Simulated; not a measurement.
# The crystal structure of GaBO₃

GaBO₃, trigonal, space group R3̄c (No. 167), with a = 4.585 Å and c = 14.175 Å. The picture shows the structure after relaxing cell and atoms with PBEsol.

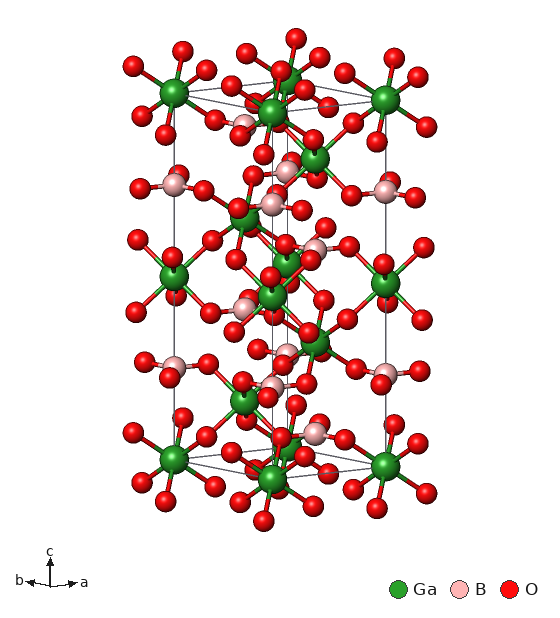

Thin lines mark the conventional cell. Atoms beyond the cell are drawn where they complete the neighbours of those inside.

Each Ga has six O neighbours, 1.99 Å away, at the corners of an octahedron. Around each B lie three O, in a flat triangle, 1.38 Å away. The GaO₆ octahedra share corners with one another. Each O is bound to one B and two Ga. The bonds link all atoms into one three-dimensional net.

The conventional cell holds 6 formula units in 258.1 Å³, which makes a density of 4.96 g/cm³. Whether GaBO₃ takes this structure at room conditions isn't tested here.

Measured cost: 26 s on 1 thread of Intel Xeon Platinum 8488C (Sapphire Rapids), shared host (cell relaxation, PBEsol, GaBO3, 10 atoms, k-mesh 7×7×7, cutoff 420 eV).
